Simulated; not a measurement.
## Two runs on InPt$_{3}$

System: InPt$_{3}$ (Pm-3m, 4 atoms in the cell).
Method of run 1: DFT, PBE, plane waves, PAW, no spin polarisation.

The structure derives from an entry of the Crystallography Open Database. Text and figures count atoms from 1; the logs count them from 0 in places.

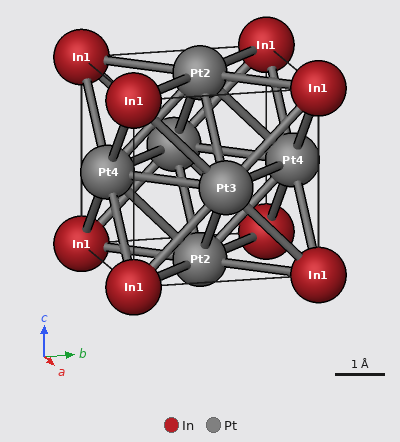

Figure 1. The input geometry (ball-and-stick view of the cell of the calculation, seen slightly off an axis; atoms are numbered from 1 in the order of the input). An atom can appear more than once, as a periodic image. Near neighbours in the periodic cell (some may lie outside the picture): In has 12 Pt at 2.82 Å; Pt has 4 In at 2.82 Å and 8 Pt at 2.82 Å.

**Input file, run 1**
```yaml
crystal:
  lattice:
    - [3.9879994494, 0.0, 0.0]
    - [0.0, 3.9879994494, 0.0]
    - [0.0, 0.0, 3.9879994494]
  atoms:
    - { symbol: In, position: [0.0, 0.0, 0.0] }
    - { symbol: Pt, position: [0.5, 0.5, 0.0] }
    - { symbol: Pt, position: [0.0, 0.5, 0.5] }
    - { symbol: Pt, position: [0.5, 0.0, 0.5] }
basis:
  ecutwfc: 420
  ecutrho_ratio: 4
  xc_grid: 4
kpoints:
  mp_grid: { grid: [8, 8, 8] }
hamiltonian:
  xc: pbe
scf:
  occupations: { method: gaussian, width: 0.05 }
output:
  forces: true
  stress: true
  write_density: true
  write_potential: true
  elf: true
  volumetric_format: npy
```

Command:
```bash
dft run input.yaml --threads 4 --pin off --max-ram 9216MiB --backend cpu --events-out ev --progress --plain --runs-dir out
```

Hardware: 4 threads of Arm Neoverse N1, 24 GiB of memory available, shared host.

**Output, shortened to warnings, some set-up lines, iterations and results (run 1)**
```
Basis set: ecut = 420 eV, 1237 PW (Γ), exchange–correlation on 108×108×108 points (64 copies of the dense FFT grid, shifted against one another)
Symmetry: 48 space group operations
k-points: 35 of 512
Initial density: superposition of atomic densities (neutral atoms: chi_scale 0, normalization atom), corrected by the library's trained network
[...]
SCF iter   1: F=—  HF=-43168.219703 eV  |F-HF|=—  |Δ(HF+E_count)|=         —  Δρ=5.26e-3  dr2=1.43e-2  ethr=1.77e-3  ⟨swp⟩=6.3  Hψ=5301  notcnv=0  defer=4
SCF iter   2: F=—  HF=-43168.219916 eV  |F-HF|=—  |Δ(HF+E_count)|=   2.12e-4  Δρ=2.72e-3  dr2=4.47e-3  ethr=2.14e-5  ⟨swp⟩=2.0  Hψ=2047  notcnv=0  defer=24
SCF iter   3: F=—  HF=-43168.219409 eV  |F-HF|=—  |Δ(HF+E_count)|=   5.06e-4  Δρ=4.37e-4  dr2=2.05e-4  ethr=6.67e-6  ⟨swp⟩=2.1  Hψ=1813  notcnv=0  defer=24
SCF iter   4: F=—  HF=-43168.219365 eV  |F-HF|=—  |Δ(HF+E_count)|=   4.46e-5  Δρ=1.10e-4  dr2=1.57e-5  ethr=3.06e-7  ⟨swp⟩=2.2  Hψ=1787  notcnv=0  defer=24
SCF iter   5: F=—  HF=-43168.219354 eV  |F-HF|=—  |Δ(HF+E_count)|=   1.12e-5  Δρ=3.01e-5  dr2=6.59e-7  ethr=2.34e-8  ⟨swp⟩=2.0  Hψ=1858  notcnv=0  defer=24
SCF iter   6: F=-43168.219354 eV  HF=-43168.219354 eV  |F-HF|=1.28e-8  |Δ(HF+E_count)|=   6.49e-8  Δρ=8.23e-6  dr2=4.26e-8  ethr=1.49e-10  ⟨swp⟩=12.2  Hψ=10120  notcnv=0
SCF 1 converged in 6 iterations: F = -43168.219354 eV  dr2 = 4.26e-8
SCF converged after 6 iterations
Free energy (F): -43168.219354 eV
Harris-Foulkes:  -43168.219354 eV  (|F-HF|=1.28e-8)
Internal energy: -43168.214143 eV  (E = F + TS)
E sigma→0 (E₀):  -43168.216748 eV
Entropy (-TS):   -0.005211 eV (-1.303 meV/atom)
Fermi energy:    20.982239 eV
--- Per-component energies (eV) ---
  E_band       = -384.768675
  E_kinetic    = 2164.106183
  E_local      = -5491.065850  (includes V_loc(G=0)·N_el)
  E_nonlocal   = 968.083131
  E_hartree    = 2079.495415
  E_xc         = -1003.439338
  E_vxc        = -1011.823333  (∫ρ·V_xc dr)
  E_paw        = -32519.776727  (= ΣΔE_a)
  E_vpaw       = -1173.051848  (= ΣTr[D̂ρ^β])
  E_aug_tail   = 0.000616  (compensation charges beyond the density's cutoff)
  E_ewald      = -9365.617572
  E_smearing   = -0.005211  (= −TS)
  E_closure    = 0.000000  (closes the sum)
  Σ components = -43168.219354   (vs F -43168.219354, Δ=0.00e0)
--- Forces (eV/Å), atoms counted from 1 ---
  atom   1  In     0.00000000     0.00000000     0.00000000
  atom   2  Pt    -0.00000000    -0.00000000    -0.00000000
  atom   3  Pt     0.00000000     0.00000000    -0.00000000
  atom   4  Pt    -0.00000000    -0.00000000    -0.00000000
  max |Σ_I F_I| component: 5.68e-29 eV/Å
--- Stress (GPa, compression-positive) ---
       10.159047      -0.000000       0.000000
        0.000000      10.159047       0.000000
        0.000000       0.000000      10.159047
  P = ⅓ Tr σ = 10.1590 GPa (101.590 kbar)
```

For run 2 the input was changed thus:
```diff
-  xc_grid: 4
+  eigenvalues: true
+  eigenstates:
+    nscf_kmesh: { grid: [12, 12, 12] }
+    de_dk: true
+    e_range: [-2.5, 2.5]
```

Predict how the results change.

The energy doesn't change within 0.01 meV per atom. The SCF takes 9 iterations against 6. On the same kind of shared host run 2 took about 2.3 times as long.

**Output, shortened to warnings, some set-up lines, iterations and results (run 2)**
```
Basis set: ecut = 420 eV, 1237 PW (Γ), exchange–correlation on 54×54×54 points (8 copies of the dense FFT grid, shifted against one another)
Symmetry: 48 space group operations
k-points: 35 of 512
Initial density: superposition of atomic densities (neutral atoms: chi_scale 0, normalization atom), corrected by the library's trained network
[...]
SCF iter   1: F=—  HF=-43168.219682 eV  |F-HF|=—  |Δ(HF+E_count)|=         —  Δρ=5.26e-3  dr2=1.43e-2  ethr=1.77e-3  ⟨swp⟩=6.3  Hψ=5301  notcnv=0  defer=4
SCF iter   2: F=—  HF=-43168.219897 eV  |F-HF|=—  |Δ(HF+E_count)|=   2.15e-4  Δρ=2.72e-3  dr2=4.47e-3  ethr=2.14e-5  ⟨swp⟩=2.0  Hψ=2047  notcnv=0  defer=24
SCF iter   3: F=—  HF=-43168.219395 eV  |F-HF|=—  |Δ(HF+E_count)|=   5.02e-4  Δρ=4.37e-4  dr2=2.05e-4  ethr=6.67e-6  ⟨swp⟩=2.1  Hψ=1813  notcnv=0  defer=24
SCF iter   4: F=—  HF=-43168.219347 eV  |F-HF|=—  |Δ(HF+E_count)|=   4.77e-5  Δρ=1.10e-4  dr2=1.57e-5  ethr=3.06e-7  ⟨swp⟩=2.2  Hψ=1787  notcnv=0  defer=24
SCF iter   5: F=—  HF=-43168.219357 eV  |F-HF|=—  |Δ(HF+E_count)|=   9.73e-6  Δρ=3.01e-5  dr2=6.54e-7  ethr=2.34e-8  ⟨swp⟩=2.0  Hψ=1866  notcnv=0  defer=24
SCF iter   6: F=—  HF=-43168.219353 eV  |F-HF|=—  |Δ(HF+E_count)|=   3.63e-6  Δρ=8.19e-6  dr2=4.21e-8  ethr=9.76e-10  ⟨swp⟩=2.0  Hψ=2079  notcnv=0  defer=24
SCF iter   7: F=—  HF=-43168.219353 eV  |F-HF|=—  |Δ(HF+E_count)|=   4.56e-9  Δρ=2.22e-6  dr2=2.48e-9  ethr=6.29e-11  ⟨swp⟩=2.2  Hψ=1886  notcnv=0  defer=24
SCF iter   8: F=—  HF=-43168.219353 eV  |F-HF|=—  |Δ(HF+E_count)|=  5.82e-11  Δρ=6.76e-7  dr2=3.07e-10  ethr=3.71e-12  ⟨swp⟩=2.1  Hψ=2016  notcnv=0  defer=24
SCF iter   9: F=-43168.219353 eV  HF=-43168.219353 eV  |F-HF|=1.46e-11  |Δ(HF+E_count)|=  6.55e-11  Δρ=1.21e-7  dr2=4.60e-12  ethr=1.00e-12  ⟨swp⟩=8.2  Hψ=7657  notcnv=0
SCF 1 converged in 9 iterations: F = -43168.219353 eV  dr2 = 4.60e-12
NSCF: frozen V_eff on 84 k-points
SCF converged after 9 iterations
Free energy (F): -43168.219353 eV
Harris-Foulkes:  -43168.219353 eV  (|F-HF|=1.46e-11)
Internal energy: -43168.214142 eV  (E = F + TS)
E sigma→0 (E₀):  -43168.216748 eV
Entropy (-TS):   -0.005211 eV (-1.303 meV/atom)
Fermi energy:    20.982290 eV
--- Per-component energies (eV) ---
  E_band       = -384.765340
  E_kinetic    = 2164.104256
  E_local      = -5491.059198  (includes V_loc(G=0)·N_el)
  E_nonlocal   = 968.081676
  E_hartree    = 2079.491133
  E_xc         = -1003.439186
  E_vxc        = -1011.823170  (∫ρ·V_xc dr)
  E_paw        = -32519.775867  (= ΣΔE_a)
  E_vpaw       = -1173.051752  (= ΣTr[D̂ρ^β])
  E_aug_tail   = 0.000616  (compensation charges beyond the density's cutoff)
  E_ewald      = -9365.617572
  E_smearing   = -0.005211  (= −TS)
  E_closure    = -0.000000  (closes the sum)
  Σ components = -43168.219353   (vs F -43168.219353, Δ=0.00e0)
--- Forces (eV/Å), atoms counted from 1 ---
  atom   1  In     0.00000000     0.00000000     0.00000000
  atom   2  Pt     0.00000000    -0.00000000     0.00000000
  atom   3  Pt     0.00000000     0.00000000     0.00000000
  atom   4  Pt     0.00000000    -0.00000000     0.00000000
  max |Σ_I F_I| component: 1.21e-28 eV/Å
--- Stress (GPa, compression-positive) ---
       10.159209       0.000000       0.000000
       -0.000000      10.159209       0.000000
        0.000000       0.000000      10.159209
  P = ⅓ Tr σ = 10.1592 GPa (101.592 kbar)
--- Fermi surface from the table of eigenstates, both spin states counted (twice the sheets' area in a run without spin) ---
  How far the three rows differ hints at the mesh's error and does not bound it.
  reading                E - E_F (eV)   area (Å⁻²)  resistivity times mean free path along x, y, z (Ω·m²), under one mean free path over the surface
  by tetrahedra               -0.0369       33.017  9.2594e-16  9.2594e-16  9.2594e-16
  by the states' slopes       -0.0040       30.042  1.0176e-15  1.0176e-15  1.0176e-15
  on every second point       -0.0815       31.027  9.8531e-16  9.8531e-16  9.8531e-16
```

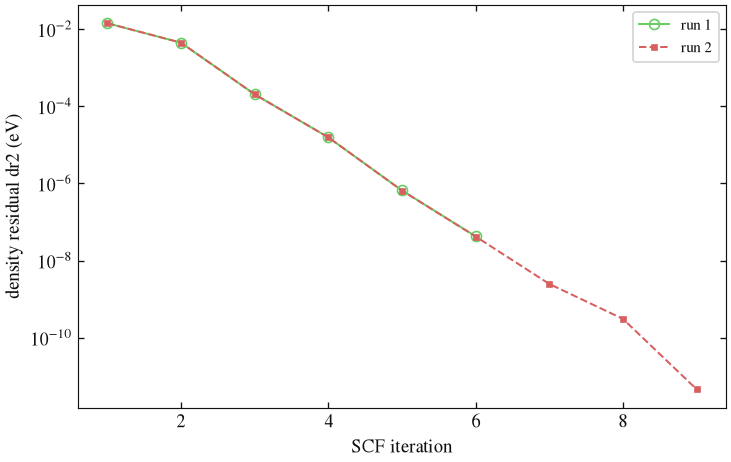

Figure 2. Convergence of the two runs: density residual dr2 against the SCF iteration. Run 1 takes 6 iterations in all, and run 2 takes 9.

**The two runs side by side**

```tsv
quantity	run 1	run 2
outcome	converged	converged
free energy per atom (eV)	−10792.0548	−10792.0548
energy per atom, smearing taken to zero (eV)	−10792.0542	−10792.0542
pressure (GPa)	10.16	10.16
largest force (eV/Å)	0.000	0.000
SCF iterations	6	9
irreducible k-points	35	35
plane waves at Γ	1237	1237
gap on the mesh (eV)	–	0.00
wall time (shared host)	3 s	6.8 s
```

For both runs: Spin–orbit coupling is left out, which matters for Pt. The cell is under a pressure of 10.2 GPa at this level, so it is not at its equilibrium volume.
